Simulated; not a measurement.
CH9AlSi3 (charge +1): single-point calculation

- system: CH9AlSi3, charge +1, multiplicity 2
- method: UKS B97M-V/STO-3G

The geometry comes from this level: PBE0-D4/def2-TZVP.

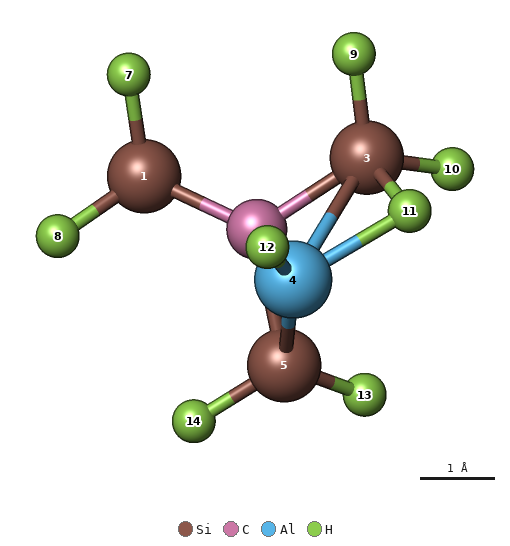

**Figure 1.** The structure as given in the input (ball-and-stick view, seen at a tilt; atoms are numbered from 1 in the order of the input). Sticks mark near contacts.

## The input
```yaml
crystal:
  periodic: [false, false, false]
  atoms:
    - {symbol: Si, position_ang: [-1.468520, 1.310657, 0.205185]}
    - {symbol: C, position_ang: [-0.084376, 0.134776, -0.069890]}
    - {symbol: Si, position_ang: [1.223880, -0.087107, 1.151847]}
    - {symbol: Al, position_ang: [0.006001, -1.910420, -0.179347]}
    - {symbol: Si, position_ang: [0.487543, -0.337418, -1.816015]}
    - {symbol: H, position_ang: [-1.093418, 2.718360, -0.112476]}
    - {symbol: H, position_ang: [-1.927559, 1.272835, 1.623675]}
    - {symbol: H, position_ang: [-2.625595, 0.955170, -0.662851]}
    - {symbol: H, position_ang: [0.818672, -0.029369, 2.575723]}
    - {symbol: H, position_ang: [2.585392, 0.475710, 0.960786]}
    - {symbol: H, position_ang: [1.541103, -1.630993, 0.873858]}
    - {symbol: H, position_ang: [-0.735331, -3.089257, 0.556010]}
    - {symbol: H, position_ang: [1.811096, 0.182472, -2.256833]}
    - {symbol: H, position_ang: [-0.551889, 0.005385, -2.820870]}
basis:
  gaussian: {orbitals: STO-3G}
total_charge: 1
magnetization: {spin_polarized: true, initial_magnetization: 1}
hamiltonian: {xc: {name: B97M-V}}
accuracy: high
```

Launched with:
```bash
dft run in.yaml --threads 4 --pin off --events-out ev --progress --plain --max-ram 10444MiB
```

## Log
```
Functional definition: B97M-V
  name "B97M-V"
  cite "Mardirossian & Head-Gordon, J. Chem. Phys. 142, 074111 (2015) doi:10.1063/1.4907719"
  cite "Becke, J. Chem. Phys. 107, 8554 (1997) doi:10.1063/1.475007"
  cite "Vydrov & Van Voorhis, J. Chem. Phys. 133, 244103 (2010) doi:10.1063/1.3521275"
  # Of w^i u^j: cxij and so on, Table III.
  parameter cx00 = 1.000
  parameter cx01 = 1.308
  parameter cx02 = 1.901
  parameter cx10 = 0.416
  parameter cx11 = 3.070
  parameter css00 = 1.000
  parameter css02 = -1.855
  parameter css10 = -5.668
  parameter css32 = -20.497
  parameter css42 = -20.364
  parameter cos00 = 1.000
  parameter cos01 = 1.573
  parameter cos03 = -6.298
  parameter cos10 = 2.535
  parameter cos32 = -6.427
  parameter b = 6.0
  parameter c = 0.01
  gx(w, u) = cx00 + cx01*u + cx02*u^2 + (cx10 + cx11*u)*w
  gss(w, u) = css00 + css02*u^2 + css10*w + (css32*w^3 + css42*w^4)*u^2
  gos(w, u) = cos00 + cos01*u + cos03*u^3 + cos10*w + cos32*w^3*u^2
  exchange = spin_sum(e_x_unif_s*gx(b97_w, b97_u_x))
  correlation = spin_sum(e_c_pw_mod_same_spin*gss(b97_w, b97_u_same))
      + integral(e_c_pw_mod_opposite_spin*gos(b97_w_opposite, b97_u_opposite)) + vv10(b, c)
1133 factors; integrals over basis functions are off by at most 2.5e-9 eV
mean field evaluation 1: about -31031.2077 eV, gradient 3.1e1 eV
mean field evaluation 2: about -31019.6251 eV, gradient 5.0e1 eV
mean field evaluation 4: about -31037.9046 eV, gradient 3.3e0 eV
mean field evaluation 8: about -31037.8035 eV, gradient 8.7e-2 eV
mean field evaluation 16: about -31037.8036 eV, gradient 7.5e-5 eV
mean field -31037.80357140 eV, -1140.6182430701 hartree, gradient 8.5e-8 eV, S^2 0.753526; 0 other end points of the search recorded, 0 dependent functions left out
reference -31037.80357647 eV, -1140.6182432564 hartree; 35, 34 occupied and 15, 16 virtual orbitals, 1133 factors
Total energy: -31037.80357647 eV, -1140.6182432564 hartree
```

## Results in brief

- outcome: converged
- total energy: −31037.8036 eV
- ⟨S²⟩: 0.754
- SCF solution under orbital rotations: stable
- hardware: 4 threads of Intel Xeon @ 2.50GHz, 15 GiB of memory available, shared host
- wall time: 29 s (CPU time 1.8 min)
- peak memory: 1.3 GiB
